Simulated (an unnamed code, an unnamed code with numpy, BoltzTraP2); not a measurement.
# CdS (Greenockite): Seebeck coefficient, 300 K against p-type doping, fitted and tested on a withheld row

The database entry behind the starting cell differs from later determinations by our own check (about 0.35 % long), so it need not match the best structure at ambient conditions.

System: CdS (Greenockite), 2 Cd and 2 S in the cell, space group P6_3mc. Cell as run: a = 4.150, b = 4.150, c = 6.737 Å, angles 90.0, 90.0, 120.0°, 4 atoms. From the study “Carriers in CdS (Greenockite)”.

Method: DFT PBE, scalar-relativistic, plane waves, PAW (unnamed code). Settings shared by all rows: cutoff 420 eV, Gaussian occupations. Semilocal functionals usually give gaps that are too small, and light masses that are too light along with them. Spin–orbit coupling is left out, which can shift and split bands of the heavier elements. The cell is held at the given size, where this functional leaves a pressure of 2.1 GPa; gaps, masses and elastic constants belong to that cell.

Boltzmann transport in rigid bands with a constant relaxation time, without phonon drag. Mean of the diagonal.

The table, with one value held back:

```csv
p-type doping (cm⁻³),"Seebeck coefficient, 300 K (μV/K)"
1.000e17,789.1
1.000e18,590.8
3.000e18,?
1.000e19,393.8
3.000e19,302.0
1.000e20,207.6
3.000e20,133.4
1.000e21,70.1
```

**Question.** Choose a law, fit it, and give the withheld Seebeck coefficient, 300 K (p-type doping = 3.000e18 cm⁻³).

**Law.** For a non-degenerate semiconductor the Seebeck coefficient moves by (k/e) ln 10 = 198 μV/K for each decade of carriers, a straight line in log10 n. Only rows with |S| over 200 μV/K (a picked bound, near the onset of degeneracy) and past any maximum of |S| are used. In symbols, S = c0 + c1 log10 n, with Seebeck coefficient, 300 K in μV/K.

**Fit.** Least squares on 5 rows: the means are 18.6954 for log10 n and 456.66 for the value; the sums about the means are Sxx = 5.76362 and Sxy = -1121.85. So c1 = Sxy/Sxx = -194.644 and c0 = 456.66 − c1 × 18.6954 = 4095.6.

| p-type doping (cm⁻³) | log10 n | computed | fit | computed − fit |
| --- | --- | --- | --- | --- |
| 1.000e17 | 17 | 789.1 | 786.65 | 2.45 |
| 1.000e18 | 18 | 590.8 | 592.01 | -1.21 |
| 1.000e19 | 19 | 393.8 | 397.36 | -3.56 |
| 3.000e19 | 19.477 | 302.0 | 304.52 | -2.52 |
| 1.000e20 | 20 | 207.6 | 202.72 | 4.88 |

The slope is -195 μV/K a decade, 98 % of the non-degenerate 198.

**Prediction.** At p-type doping = 3.000e18 cm⁻³, log10 n = 18.477, so the law predicts 499.16 μV/K. The computed value is 496.5 μV/K, 2.66 below the prediction (0.5 % of it). The row lies between fitted rows, so this is an interpolation. The miss is about equal to the rms residual of the fit, 3.17.

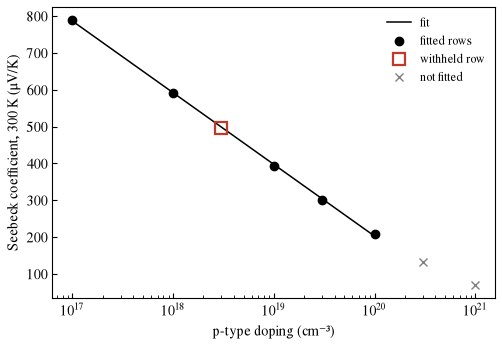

The rows, the fitted law and the withheld row.

Measured cost of this study's runs, whether or not they are used above (unnamed code, PBE, CdS, 4 atoms, cutoff 420 eV), all on 2 threads of Intel Xeon Platinum 8488C (Sapphire Rapids), shared host:

| run | k-mesh | dense mesh | wall time |
| --- | --- | --- | --- |
| SCF | 6×6×4 | – | 1.7 s |
| relaxation of atoms | 9×9×4 | – | 11 s |
| SCF, dense-mesh levels and bands, from a saved state | 9×9×4 | 18×18×10 | 23 s |
| SCF and states at listed k-points, from a saved state | 9×9×4 | – | 11 s |

[Launcher and loader lines and one remark on files are left out of these logs.]

[Logs are printed without paths, hosts, clocks, repeated set-up lines and the standing remarks that a program may print on its own settings, such as how far it seeks lower states.]

[Hosts, paths, dates, database ids (printed as entryN), source tags and the programs' standing remarks are cut or masked in the printed files.]
